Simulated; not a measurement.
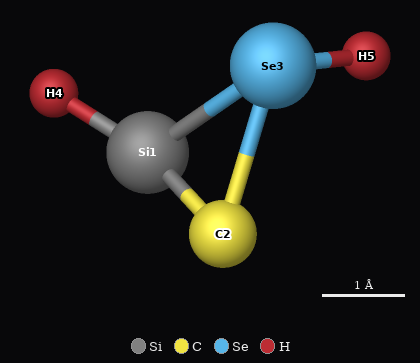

Figure 1. The structure as given in the input (ball-and-stick view, seen at a tilt; atoms are numbered from 1 in the order of the input). Bond lengths as drawn: C–Se 2.17 Å, C–Si 1.75 Å, H–Se 1.48 Å, H–Si 1.49 Å and Se–Si 2.30 Å.

## Single-point calculation, with input and output: CH$_{2}$SeSi

System: CH$_{2}$SeSi.
Method: RKS wB97M-V/def2-TZVPP.

The geometry comes from this level: PBE0-D4/def2-TZVP.

**Input**
```yaml
crystal:
  periodic: [false, false, false]
  atoms:
    - {symbol: Si, position_ang: [-0.000508, -1.314404, -0.892049]}
    - {symbol: C, position_ang: [-0.962748, -0.428625, 0.269810]}
    - {symbol: Se, position_ang: [0.490888, 0.912628, -0.621111]}
    - {symbol: H, position_ang: [0.366252, -2.045409, -2.132371]}
    - {symbol: H, position_ang: [1.642406, 0.836299, 0.311363]}
basis:
  gaussian: {orbitals: def2-TZVPP}
hamiltonian: {xc: {name: wB97M-V}}
```

Machine: 2 threads of AMD EPYC 7571, 11 GiB of memory available, shared host.

Launch command:
```bash
dft run in.yaml --threads 2 --pin off --events-out ev --progress --plain --max-ram 4352MiB
```

**Output**
```
Functional definition: wB97M-V
  name "wB97M-V"
  cite "Mardirossian & Head-Gordon, J. Chem. Phys. 144, 214110 (2016) doi:10.1063/1.4952647"
  cite "Becke, J. Chem. Phys. 107, 8554 (1997) doi:10.1063/1.475007"
  cite "Vydrov & Van Voorhis, J. Chem. Phys. 133, 244103 (2010) doi:10.1063/1.3521275"
  # Of w^i u^j: cxij and so on, Table III.
  parameter omega = 0.3/bohr
  parameter cx = 0.15
  parameter cx01 = 1.007
  parameter cx10 = 0.259
  parameter css00 = 0.443
  parameter css04 = -1.437
  parameter css10 = -4.535
  parameter css20 = -3.390
  parameter css43 = 4.278
  parameter cos00 = 1.000
  parameter cos10 = 1.358
  parameter cos20 = 2.924
  parameter cos21 = -8.812
  parameter cos60 = -1.390
  parameter cos61 = 9.142
  parameter b = 6.0
  parameter c = 0.01
  gx(w, u) = 1 - cx + cx01*u + cx10*w
  gss(w, u) = css00 + css04*u^4 + css10*w + css20*w^2 + css43*w^4*u^3
  gos(w, u) = cos00 + cos10*w + (cos20 + cos21*u)*w^2 + (cos60 + cos61*u)*w^6
  exchange = spin_sum(e_x_unif_sr(omega)*gx(b97_w, b97_u_x)) + cx*exact_x_sr(omega) + exact_x_lr(omega)
  correlation = spin_sum(e_c_pw_mod_same_spin*gss(b97_w, b97_u_same))
      + integral(e_c_pw_mod_opposite_spin*gos(b97_w_opposite, b97_u_opposite)) + vv10(b, c)
984 factors; their error is unknown
192 factors; integrals over basis functions are off by at most 1.0e-5 eV
mean field evaluation 1: about -74282.2910 eV, gradient 4.3e1 eV
mean field evaluation 2: about -74275.2431 eV, gradient 6.1e1 eV
mean field evaluation 4: about -74287.3962 eV, gradient 2.3e0 eV
mean field evaluation 8: about -74287.4289 eV, gradient 1.9e-1 eV
mean field evaluation 16: about -74287.6680 eV, gradient 8.2e-4 eV
mean field -74287.66796613 eV, -2730.0214437652 hartree, gradient 4.1e-5 eV, S^2 0.000000; 0 other end points of the search recorded, 0 dependent functions left out
reference -74287.66800684 eV, -2730.0214452614 hartree; 28, 28 occupied and 121, 121 virtual orbitals, 984 factors
Total energy: -74287.66800684 eV, -2730.0214452614 hartree
```

**Key numbers**

```csv
quantity,value
outcome,converged
total energy,−74287.6680 eV
SCF solution under orbital rotations,stable
wall time,34 s (CPU time 64 s)
peak memory,0.42 GiB
```
